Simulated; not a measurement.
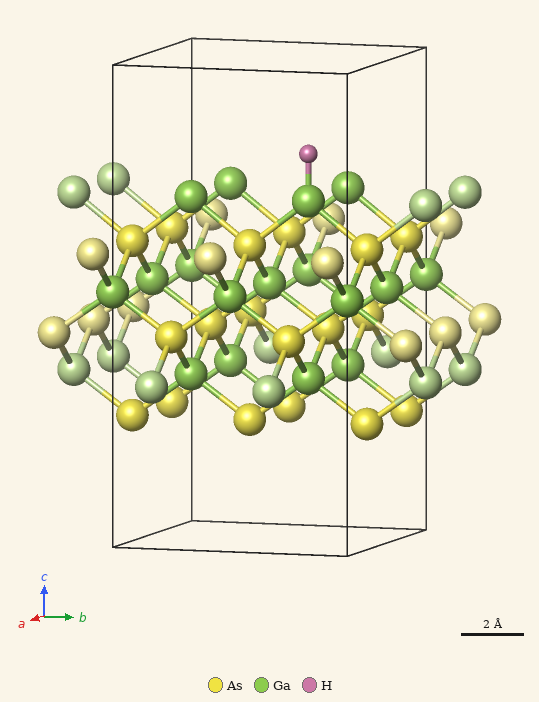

Fig. 1: The starting structure (ball-and-stick view of the cell of the calculation, with the vacuum cut short, seen slightly off an axis; neighbours outside the cell are drawn fainter). An atom can appear more than once, as a periodic image.

# Ga12As12H: geometry relaxation (part 1 of 6)

Ga12As12H (slab, 25 atoms in the cell), computed with DFT PBE+D3(BJ), scalar-relativistic, plane waves, PAW, spin-polarised.

The structure derives from an entry of the Crystallography Open Database. The input holds or restrains some coordinates. Forces given for the steps count only the free coordinates.

The input
```yaml
crystal:
  lattice:
    - [8.0267118909, 0.0, 0.0]
    - [0.0, 8.0267118909, 0.0]
    - [0.0, 0.0, 26.0946780109]
  atoms:
    - { symbol: As, position: [0.25, 0.5, 0.3257369183] }
    - { symbol: As, position: [0.25, 0.0, 0.3257369183] }
    - { symbol: As, position: [0.75, 0.5, 0.3257369183] }
    - { symbol: As, position: [0.75, 0.0, 0.3257369183] }
    - { symbol: Ga, position: [0.25, 0.25, 0.3801133548] }
    - { symbol: Ga, position: [0.25, 0.75, 0.3801133548] }
    - { symbol: Ga, position: [0.75, 0.25, 0.3801133548] }
    - { symbol: Ga, position: [0.75, 0.75, 0.3801133548] }
    - { symbol: As, position: [0.5, 0.75, 0.4344897913] }
    - { symbol: As, position: [0.5, 0.25, 0.4344897913] }
    - { symbol: As, position: [0.0, 0.75, 0.4344897913] }
    - { symbol: As, position: [0.0, 0.25, 0.4344897913] }
    - { symbol: Ga, position: [0.5, 0.5, 0.4880399364] }
    - { symbol: Ga, position: [0.5, 0.0, 0.4880399364] }
    - { symbol: Ga, position: [0.0, 0.5, 0.4880399364] }
    - { symbol: Ga, position: [0.0, 0.0, 0.4880399364] }
    - { symbol: As, position: [0.75, 0.0, 0.5437773991] }
    - { symbol: As, position: [0.75, 0.5, 0.5437773991] }
    - { symbol: As, position: [0.25, 0.0, 0.5437773991] }
    - { symbol: As, position: [0.25, 0.5, 0.5437773991] }
    - { symbol: Ga, position: [0.75, 0.75, 0.6018449994] }
    - { symbol: Ga, position: [0.75, 0.25, 0.6018449994] }
    - { symbol: Ga, position: [0.25, 0.75, 0.6018449994] }
    - { symbol: Ga, position: [0.25, 0.25, 0.6018449994] }
    - { symbol: H, position: [0.75, 0.75, 0.6608608646], spin: 1.0 }
basis:
  ecutwfc: 420
kpoints:
  mp_grid: { grid: [4, 4, 1] }
hamiltonian:
  xc: pbe
  dispersion: d3bj
scf:
  occupations: { method: gaussian, width: 0.05 }
output:
  forces: true
  eigenvalues: true
  populations: true
  write_density: true
  write_potential: true
  elf: true
  volumetric_format: npy
magnetization:
  spin_polarized: true
relax:
  adjacent_minimum: "off"
  f_tol: 0.03
  max_steps: 70
  constraints: [{ sites: [0, 1, 2, 3, 4, 5, 6, 7, 8, 9, 10, 11] }]
efield:
  axis: 3
  dipole_correction: true
```

Run on 8 threads of Intel Xeon @ 2.70GHz, 189 GiB of memory available, shared host.

Command:
```bash
dft run input.yaml --threads 8 --pin off --max-ram 22528MiB --backend cpu --events-out ev --progress --plain --runs-dir out
```

The program's output
```
Engine: dft, x86_64-unknown-linux-gnu
Pseudopotentials: kind: paw
Pseudopotential: As, paw, valence charge 15, recommended cutoff 420 eV (normal), As.paw
Pseudopotential: Ga, paw, valence charge 13, recommended cutoff 420 eV (normal), Ga.paw
Pseudopotential: H, paw, valence charge 1, recommended cutoff 420 eV (normal), H.paw
Functional definition: PBE
  parameter kappa = 0.804
  parameter beta = 0.06672455060314922
  exchange = pbe_x(kappa = kappa, mu = beta*pi^2/3)
  correlation = pbe_c(beta = beta)
Crystal: 25 atoms, lattice volume = 1681.231 Å³
Basis set: ecut = 420 eV, 32775 PW (Γ), exchange–correlation on 108×108×360 points (8 copies of the dense FFT grid, shifted against one another)
Bands: 203, of which v1, the nominal top of the filled ones, is band 169 counted from 1 (168 counted from 0)
Symmetry: 4 space group operations
k-points: 9 of 16
Non-local potential: As, projectors of the file, l = 0: 2, l = 1: 2, l = 2: 3, l = 3: 1
Non-local potential: Ga, projectors of the file, l = 0: 2, l = 1: 2, l = 2: 3, l = 3: 1
Non-local potential: H, projectors of the file, l = 0: 2, l = 1: 1
PAW form: soft (Blöchl's): semilocal exchange-correlation on the pseudo side does not see the compensation charge
PAW one-centre angular grid: As, 590 points (default); XC on 64 Gauss nodes
PAW one-centre angular grid: Ga, 590 points (default); XC on 64 Gauss nodes
PAW one-centre angular grid: H, 110 points (default); XC on 64 Gauss nodes
Initial density: superposition of atomic densities (neutral atoms: chi_scale 0, normalization atom)
Starting moments: Σ|m| = 1 μB on 1 of 25 sites
Initial wavefunctions: pseudopotential atomic-orbital guess
Functional: x = pbe(κ = 0.804, μ = 0.2195149727645171), c = pbe(β = 0.06672455060314922)
```

Run time: the PBE+D3(BJ) relaxation behind this (25 atoms in its input) took 53 min of wall time on 8 threads of Intel Xeon at 2.7 GHz. The machine was shared, so the time is rough. The program was a development build.
